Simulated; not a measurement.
# SnS2 (I-42d): the dielectric response by several routes

Wanted: ε∞ of SnS2 (I-42d) from perturbation theory, a sum over states and the RPA step of G0W0, with cost.

Main program and level: unnamed code; linear response on LDA, plane waves, PAW.

### 1. The structure

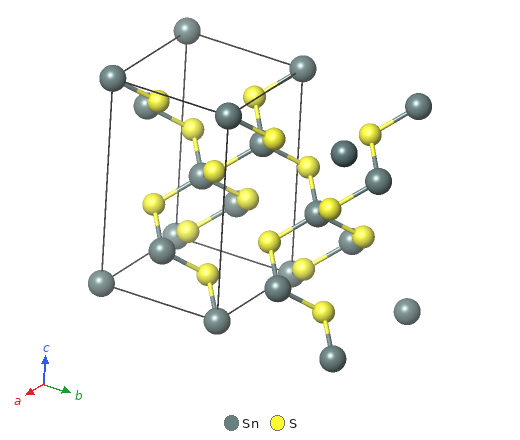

The cell as given, from a free direction (tin teal, sulfur yellow). 1×2×1 cells are drawn. This picture shows the conventional cell, with its axes. Bonds to atoms that aren't drawn are left out. Some periodic images of atoms are drawn too.

The cell and positions are those that the Materials Project relaxed with its own functionals (PBE, PBE+U or r2SCAN), kept fixed. This is not the form that SnS2 usually takes at ambient conditions.

### 2. Response to a homogeneous field

The response to a uniform field gives ε∞, a yardstick for the screening that GW builds on its mesh.

This step: dielectric response by perturbation theory, LDA, plane waves, PAW; PAW set soft_1.

Input file input.yaml:

```yaml
crystal:
  lattice:
    - [-2.9632485248, 2.9632485248, 4.9111193577]
    - [2.9632485248, -2.9632485248, 4.9111193577]
    - [2.9632485248, 2.9632485248, -4.9111193577]
  atoms:
    - { symbol: Sn, position: [0.75, 0.25, 0.5] }
    - { symbol: Sn, position: [0.0, 0.0, 0.0] }
    - { symbol: S, position: [0.875, 0.880262, 0.505262] }
    - { symbol: S, position: [0.119738, 0.625, 0.994738] }
    - { symbol: S, position: [0.375, 0.369738, 0.494738] }
    - { symbol: S, position: [0.630262, 0.125, 0.005262] }
kpoints:
  mp_grid: { grid: [6, 6, 6] }
hamiltonian:
  xc: lda
  pseudopotentials: { kind: paw, paw: { folder: soft_1 }, xc_functional: pbe }
scf:
  occupations: { method: fixed }
dielectric: {}
```

On the command line:

```sh
$ dft run input.yaml --threads 2 --pin off --max-ram 73728MiB --backend cuda --events-out ev --progress --plain --runs-dir out --devices 1 --max-vram 13GiB
```

Numbers of over 12 decimals in the logs are rounded to 6 here.

The log of the run:

```text
GPUs: using 1 of 1 available (devices: 1).
Engine: dft, x86_64-unknown-linux-gnu
Pseudopotentials: kind: paw
Pseudopotential: Sn, paw, valence charge 14, recommended cutoff 420 eV (normal), soft_1/Sn.paw
Pseudopotential: S, paw, valence charge 6, recommended cutoff 420 eV (normal), soft_1/S.paw
Functional definition: SPW92
  exchange = slater_x
  correlation = pw_c
device memory: the entry about to start is reckoned to put 2.2 GiB on a device that reports 28.9 GiB free (of which the cap on the GPU budget leaves the run 13.0 GiB)
GPU FFT provider: cuFFT
GPU libraries: cuBLAS 13.8.2, cuFFT 12.4.0, cuSOLVER 12.3.4
Crystal: 6 atoms, lattice volume = 172.495 Å³
Basis set: ecut = 420 eV, 3365 PW (Γ), exchange–correlation on 96×96×96 points (8 copies of the dense FFT grid, shifted against one another)
Bands: 32, of which v1, the nominal top of the filled ones, is band 26 counted from 1 (25 counted from 0)
Symmetry: 8 space group operations
k-points: 112 of 216 (irreducible under 1 space group operation, time reversal used)
Non-local potential: Sn, projectors of the file, l = 0: 2, l = 1: 2, l = 2: 2, l = 3: 1
Non-local potential: S, projectors of the file, l = 0: 2, l = 1: 2, l = 2: 1
PAW form: soft (Blöchl's): semilocal exchange-correlation on the pseudo side does not see the compensation charge
PAW frozen core: Sn, regenerated for the run's functional, and the local potential with it (the file was generated under x = pbe(κ = 0.804, μ = 0.219515), c = pbe(β = 0.066725))
PAW frozen core: S, regenerated for the run's functional, and the local potential with it (the file was generated under x = pbe(κ = 0.804, μ = 0.219515), c = pbe(β = 0.066725))
PAW one-centre angular grid: Sn, 590 points (default); XC on 64 Gauss nodes
PAW one-centre angular grid: S, 110 points (default); XC on 64 Gauss nodes
Initial density: superposition of atomic densities (chi_scale 0.1, normalization cell, long waves kept (reshape's long-wave potential 0.02 eV rms))
Initial wavefunctions: pseudopotential atomic-orbital guess
GPU buffer pool allocated for 110592 grid points (all kernels)
GPU transforms: local potential and band sums: pruned to the plane-wave sphere, on 45×45×45
Functional: x = slater, c = lda
SCF iter   1: F=—  HF=-15239.300202 eV  |F-HF|=—  |Δ(HF+E_count)|=         —  Δρ=2.84e-2  dr2=1.44e0  ethr=3.10e-3  ⟨swp⟩=5.1  Hψ=14981  notcnv=0  defer=251
preconditioner: auto → Resta (q_TF=auto, 2.234 Å⁻¹)  ε∞=4.2  [insulator: Δε(μ)=1.842 eV  Ē_g=8.958 eV  n_scr=34 (ndim 8)  ℏωp=16.0 eV  f_vac=0.012  ε∞_Penn≈4.2]
SCF iter   2: F=—  HF=-15238.914165 eV  |F-HF|=—  |Δ(HF+E_count)|=   3.86e-1  Δρ=1.51e-2  dr2=3.87e-1  ethr=2.76e-3  ⟨swp⟩=2.0  Hψ=4686  notcnv=0  defer=415
SCF iter   3: F=—  HF=-15238.807360 eV  |F-HF|=—  |Δ(HF+E_count)|=   1.07e-1  Δρ=2.39e-3  dr2=1.36e-2  ethr=7.44e-4  ⟨swp⟩=2.8  Hψ=5063  notcnv=0  defer=448
SCF iter   4: F=—  HF=-15238.806524 eV  |F-HF|=—  |Δ(HF+E_count)|=   8.36e-4  Δρ=7.78e-4  dr2=1.20e-3  ethr=2.62e-5  ⟨swp⟩=2.9  Hψ=5673  notcnv=0  defer=448
SCF iter   5: F=—  HF=-15238.806927 eV  |F-HF|=—  |Δ(HF+E_count)|=   4.02e-4  Δρ=2.72e-4  dr2=1.22e-4  ethr=2.30e-6  ⟨swp⟩=2.0  Hψ=6557  notcnv=0  defer=448
SCF iter   6: F=—  HF=-15238.806917 eV  |F-HF|=—  |Δ(HF+E_count)|=   1.01e-5  Δρ=7.58e-5  dr2=1.43e-5  ethr=2.34e-7  ⟨swp⟩=2.0  Hψ=5944  notcnv=0  defer=448
SCF iter   7: F=—  HF=-15238.806921 eV  |F-HF|=—  |Δ(HF+E_count)|=   4.28e-6  Δρ=2.16e-5  dr2=1.10e-6  ethr=2.75e-8  ⟨swp⟩=2.5  Hψ=6167  notcnv=0  defer=262
SCF iter   8: F=—  HF=-15238.806998 eV  |F-HF|=—  |Δ(HF+E_count)|=   7.70e-5  Δρ=3.90e-6  dr2=3.13e-8  ethr=2.12e-9  ⟨swp⟩=2.0  Hψ=6437  notcnv=0  defer=170
SCF iter   9: F=—  HF=-15238.806998 eV  |F-HF|=—  |Δ(HF+E_count)|=   1.26e-8  Δρ=6.07e-7  dr2=8.91e-10  ethr=6.02e-11  ⟨swp⟩=2.2  Hψ=4902  notcnv=0  defer=170
SCF iter  10: F=-15238.806998 eV  HF=-15238.806998 eV  |F-HF|=1.09e-11  |Δ(HF+E_count)|=  4.89e-10  Δρ=1.22e-7  dr2=3.88e-11  ethr=1.00e-12  ⟨swp⟩=13.2  Hψ=16935  notcnv=0
SCF 1 converged in 10 iterations: F = -15238.806998 eV  dr2 = 3.88e-11
  greatest PAW one-centre occupation: 0.993 electrons in one spin orbital (limit 2), on the Sn atom at site 1 (counted from 0), in its partial waves of l = 2
the response reads at least the filled bands of the reference SCF and the lowest empty band at each k-point, and that SCF's band table does not vouch for those bands. The notice of the band table in this run's record says why
device memory: the entry about to start is reckoned to put 0.8 GiB on a device that reports 27.9 GiB free (of which the cap on the GPU budget leaves the run 12.8 GiB)
NSCF: frozen V_eff on 1 k-points
device memory: the entry about to start is reckoned to put 0.8 GiB on a device that reports 27.9 GiB free (of which the cap on the GPU budget leaves the run 12.8 GiB)
NSCF: frozen V_eff on 1 k-points
device memory: the entry about to start is reckoned to put 0.8 GiB on a device that reports 27.9 GiB free (of which the cap on the GPU budget leaves the run 12.8 GiB)
NSCF: frozen V_eff on 1 k-points
device memory: the entry about to start is reckoned to put 0.8 GiB on a device that reports 28.9 GiB free (of which the cap on the GPU budget leaves the run 12.8 GiB)
NSCF: frozen V_eff on 1 k-points
device memory: the entry about to start is reckoned to put 0.1 GiB (of the 0.3 GiB reckoned in all, the device holds 0.2 GiB already) on a device that reports 28.9 GiB free (of which the cap on the GPU budget leaves the run 12.8 GiB)
device memory: the entry about to start is reckoned to put 2.4 GiB (of the 2.6 GiB reckoned in all, the device holds 0.2 GiB already) on a device that reports 28.9 GiB free (of which the cap on the GPU budget leaves the run 12.8 GiB)
DFPT response loops at Γ: preconditioner auto → Resta (q_TF=auto, 2.234 Å⁻¹)  ε∞=5.9 (no band partly filled); β = 1.00, the filter's whole step (`scf.mixing.beta` (0.50) is not read by the response loops at its default; to damp them type it under 1.00, their step now; it binds the ground state too); Broyden in place of MSR1
── the response to a field inside a basis, on 6×6×6 k-points: an SCF that follows is theirs, and a resumed run solves both again ──
device memory: the entry about to start is reckoned to put 0.4 GiB on a device that reports 43.8 GiB free (of which the cap on the GPU budget leaves the run 12.8 GiB)
GPU FFT provider: cuFFT
GPU libraries: cuBLAS 13.8.2, cuFFT 12.4.0, cuSOLVER 12.3.4
Bands: 27, of which v1, the nominal top of the filled ones, is band 26 counted from 1 (25 counted from 0)
k-points: 28 of 216 (time reversal used)
Initial density: handed on by an earlier stage of this run
Initial wavefunctions: pseudopotential atomic-orbital guess (no wavefunctions were taken with the density)
GPU buffer pool allocated for 110592 grid points (all kernels)
GPU transforms: band sums: pruned to the plane-wave sphere, on 45×45×45
Eigensolver: Dense (28 Hₖ)
SCF iter   1: F=—  HF=-15238.750013 eV  |F-HF|=—  |Δ(HF+E_count)|=         —  Δρ=1.39e-4  dr2=1.09e-5  ethr=1.00e-1
preconditioner: auto → Resta (q_TF=auto, 2.234 Å⁻¹)  ε∞=5.8  [insulator: Δε(μ)=1.936 eV  Ē_g=7.269 eV  n_scr=34 (ndim 8)  ℏωp=16.0 eV  f_vac=0.043  ε∞_Penn≈5.8]
SCF iter   2: F=—  HF=-15238.750015 eV  |F-HF|=—  |Δ(HF+E_count)|=   1.92e-6  Δρ=7.45e-5  dr2=3.70e-6  ethr=2.09e-8
SCF iter   3: F=—  HF=-15238.750016 eV  |F-HF|=—  |Δ(HF+E_count)|=   8.48e-7  Δρ=6.61e-6  dr2=1.21e-7  ethr=7.11e-9
SCF iter   4: F=-15238.750016 eV  HF=-15238.750016 eV  |F-HF|=3.38e-9  |Δ(HF+E_count)|=   1.11e-8  Δρ=2.13e-6  dr2=9.81e-9  ethr=2.33e-10
SCF 1 converged in 4 iterations: F = -15238.750016 eV  dr2 = 9.81e-9
device memory: the entry about to start is reckoned to put 0.1 GiB (of the 0.2 GiB reckoned in all, the device holds 0.1 GiB already) on a device that reports 37.7 GiB free (of which the cap on the GPU budget leaves the run 12.7 GiB)
device memory: the entry about to start is reckoned to put 2.2 GiB on a device that reports 38.1 GiB free (of which the cap on the GPU budget leaves the run 12.6 GiB)
DFPT response loops at Γ: preconditioner auto → Resta (q_TF=auto, 2.234 Å⁻¹)  ε∞=5.6 (no band partly filled); β = 1.00, the filter's whole step (`scf.mixing.beta` (0.50) is not read by the response loops at its default; to damp them type it under 1.00, their step now; it binds the ground state too); Broyden in place of MSR1
SCF converged after 10 iterations
Free energy (F): -15238.806998 eV
Harris-Foulkes:  -15238.806998 eV  (|F-HF|=1.09e-11)
Internal energy: -15238.806998 eV  (E = F + TS)
E sigma→0 (E₀):  -15238.806998 eV
Fermi energy:    3.549811 eV
--- Per-component energies (eV) ---
  E_band       = -387.634501
  E_kinetic    = 756.806816
  E_local      = -3917.705048  (includes V_loc(G=0)·N_el)
  E_nonlocal   = 442.928680
  E_hartree    = 1757.695081
  E_xc         = -597.799495
  E_vxc        = -487.825630  (∫ρ·V_xc dr)
  E_paw        = -10761.955606  (= ΣΔE_a)
  E_vpaw       = -697.230236  (= ΣTr[D̂ρ^β])
  E_aug_tail   = 0.000562  (compensation charges beyond the density's cutoff)
  E_ewald      = -2920.240559
  E_core_change = 1.462573  (= ΣΔE_core)
  E_smearing   = -0.000000  (= −TS)
  E_closure    = -0.000000  (closes the sum)
  Σ components = -15238.806998   (vs F -15238.806998, Δ=0.00e0)
--- Band table (eV; the first three rows and the last of 112) ---
  k-point 0: bands = [... 22 lower, 2.1498, 3.2845, 3.2845, 3.5498, 5.2631, 6.4727, 6.7025, 8.6521, ... 2 higher]
  k-point 1: bands = [... 22 lower, 2.3395, 2.8861, 3.2471, 3.3331, 5.7540, 6.5155, 7.1337, 8.3873, ... 2 higher]
  k-point 2: bands = [... 22 lower, 2.7066, 2.9044, 3.1253, 3.2751, 6.0385, 6.3088, 7.5892, 8.1974, ... 2 higher]
  k-point 111: bands = [... 22 lower, 2.0805, 2.0805, 3.1744, 3.1744, 6.0710, 6.0710, 6.8145, 6.8145, ... 2 higher]
--- Dielectric response (ions clamped): 3 representative field directions + reference, inside a basis on a mesh of 216 k-points (Σ response iterations 18) ---
  ε∞ (high-frequency dielectric tensor):
        5.612000     0.000000    -0.000000
        0.000000     5.612000     0.000000
       -0.000000     0.000000     6.040363
  Born effective charges Z* (e; rows j = field, columns β = displacement):
    site 0:
         3.00432    1.18275    0.00000
        -1.18275    3.00432    0.00000
        -0.00000    0.00000    3.40469
    site 1:
         3.00432   -1.18275   -0.00000
         1.18275    3.00432    0.00000
        -0.00000   -0.00000    3.40469
    site 2:
        -1.00442    0.00000    0.00000
         0.00000   -1.99990    0.77588
        -0.00000    0.82999   -1.70234
    site 3:
        -1.99990   -0.00000   -0.77588
        -0.00000   -1.00442   -0.00000
        -0.82999   -0.00000   -1.70234
    site 4:
        -1.00442    0.00000   -0.00000
         0.00000   -1.99990   -0.77588
        -0.00000   -0.82999   -1.70234
    site 5:
        -1.99990    0.00000    0.77588
         0.00000   -1.00442   -0.00000
         0.82999   -0.00000   -1.70234
  Z* charge neutrality: 1.225e-2 e pre-enforcement
  solved inside a basis spanned on kpoints, on 6×6×6 k-points, its susceptibility summed on 10×10×10: ε∞ is read to err by 2.4e-2, Z* by 2.1e-2 e (field_mesh: kpoints solves on kpoints); Z* is corrected for what the basis lacks
```

Run time: 77 s. Hardware: 1 × NVIDIA H100 80GB HBM3 (shared by 6 runs) with 2 threads of AMD EPYC 7R13 (Zen 3), shared host; peak memory 2.9 GiB; 1.9 min of CPU time.

This step gave:

```yaml
stated_error_of_eps_infinity: 0.024
```

One over ε∞ averages 0.17, somewhat under the quarter of exact exchange in PBE0.

High-frequency dielectric tensor:

```
5.61 0.00 0.00
0.00 5.61 0.00
0.00 0.00 6.04
```

Born effective charge (e), principal values of the symmetric part by kind of site:

```tsv
atom	atoms with these values	low	middle	high	mean
Sn1	2	3.00	3.00	3.40	3.14
S3	4	-2.67	-1.03	-1.00	-1.57
```

In full for Sn1:

```
 3.00  1.18  0.00
-1.18  3.00  0.00
 0.00  0.00  3.40
```

### 3. Independent-particle spectrum

The independent-particle spectrum shows where the oscillator strength lies, before excitons and local fields.

This step: independent-particle optics on LDA, plane waves, PAW; PAW set soft_1.

input.yaml, as its differences from that of step 2:

```diff
@@ -19,2 +19,4 @@
   occupations: { method: fixed }
-dielectric: {}
+  n_extra_bands: 118
+output:
+  optics: { e_range: [0, 25], de: 0.1, sigma: 0.2 }
```

The log of the run:

```text
[...]
GPUs: using 1 of 1 available (devices: 1).
[...]
GPU FFT provider: cuFFT
GPU libraries: cuBLAS 13.8.2, cuFFT 12.4.0, cuSOLVER 12.3.4
Crystal: 6 atoms, lattice volume = 172.495 Å³
Basis set: ecut = 420 eV, 3365 PW (Γ)
Bands: 144, of which v1, the nominal top of the filled ones, is band 26 counted from 1 (25 counted from 0)
Symmetry: 8 space group operations
[...]
k-points: 30 of 216 (time reversal used)
[...]
GPU buffer pool allocated for 91125 grid points (all kernels)
[...]
SCF iter   1: F=—  HF=-15239.301631 eV  |F-HF|=—  |Δ(HF+E_count)|=         —  Δρ=2.84e-2  dr2=1.44e0  ethr=3.10e-3  ⟨swp⟩=4.9  Hψ=15306  notcnv=0  defer=3480
[...]
SCF iter  10: F=-15238.806998 eV  HF=-15238.806998 eV  |F-HF|=7.28e-12  |Δ(HF+E_count)|=  3.27e-11  Δρ=3.35e-8  dr2=1.74e-12  ethr=1.00e-12  ⟨swp⟩=19.7  Hψ=47724  notcnv=0
SCF 1 converged in 10 iterations: F = -15238.806998 eV  dr2 = 1.74e-12
[...]
Optics k sum: 0 of 30 k-points
Optics k sum: 2 of 30 k-points
[...]
Optics k sum: 30 of 30 k-points
[...]
SCF converged after 10 iterations
Free energy (F): -15238.806998 eV
[...]
Internal energy: -15238.806998 eV  (E = F + TS)
E sigma→0 (E₀):  -15238.806998 eV
Fermi energy:    3.549810 eV
[...]
--- Band table (eV; the first three rows and the last of 30) ---
  k-point 0: bands = [... 22 lower, 2.1498, 3.2845, 3.2845, 3.5498, 5.2631, 6.4727, 6.7025, 8.6521, ... 114 higher]
  k-point 1: bands = [... 22 lower, 2.3395, 2.8861, 3.2471, 3.3331, 5.7540, 6.5155, 7.1337, 8.3873, ... 114 higher]
  k-point 2: bands = [... 22 lower, 2.7065, 2.9044, 3.1253, 3.2751, 6.0385, 6.3088, 7.5892, 8.1974, ... 114 higher]
  k-point 29: bands = [... 22 lower, 2.0805, 2.0805, 3.1744, 3.1744, 6.0710, 6.0710, 6.8145, 6.8145, ... 114 higher]
```

Run time: 26 s. Hardware: 1 × NVIDIA H100 80GB HBM3 (shared by 6 runs) with 2 threads; peak memory 2.1 GiB.

Numbers from this step:

* ε∞ without local fields (xx, yy, zz): 7.071, 7.071, 6.648
* electrons in the f-sum (xx, yy, zz): 45.54, 45.54, 45.50
* bands in the explicit sum (the static value is completed to all bands): 144

The sum gives ε∞ = 7.07 and 6.65 without local fields.

(Part 1 of 2 ends here.)

[Paths, hosts, dates, memory and timing lines, banners, echoed tables and standing remarks are left out of the program output.]

[Logs are printed without paths, hosts, clocks, repeated set-up lines and the standing remarks that a program may print on its own settings, such as how far it seeks lower states.]

[Runs of the session that timed out or met a known fault of the program may be left out.]

[Cells called generated may have been cut or substituted from an entry of the Crystallography Open Database or the Materials Project.]

[Hosts, paths, dates, database ids (printed as entryN), source tags and the programs' standing remarks are cut or masked in the printed files.]
